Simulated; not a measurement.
# Majority and minority states of VClO monolayer

VClO monolayer; a = 3.300 Å and b = 3.780 Å in the plane. Computed with PBEsol+U (a plane-wave cutoff of 420 eV and 8 × 8 × 1 k-points). An effective U acts on V d (3.25 eV). Moments: V 1.5 μB, all in one direction. Other orders can lie lower. The curves are smoothed (Gaussian, σ = 0.19 eV).

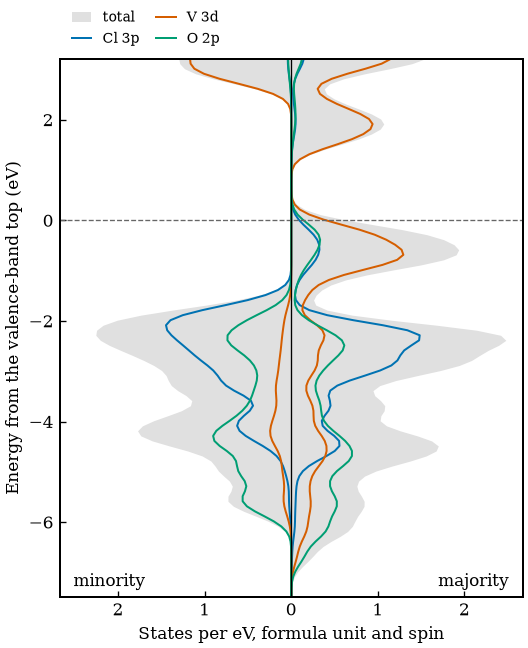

The net spin moment, the surplus of filled majority states, is 2.00 μB per formula unit. The gap is 1.5 eV wide, both spins counted.

The run (SCF, states at listed k-points, fields at the nuclei and DOS, PBEsol+U, spin-polarised, VClO, 6 atoms, k-mesh 8×8×1, cutoff 420 eV) took 45 s on 4 threads of Intel Xeon Platinum 8488C (Sapphire Rapids), shared host.
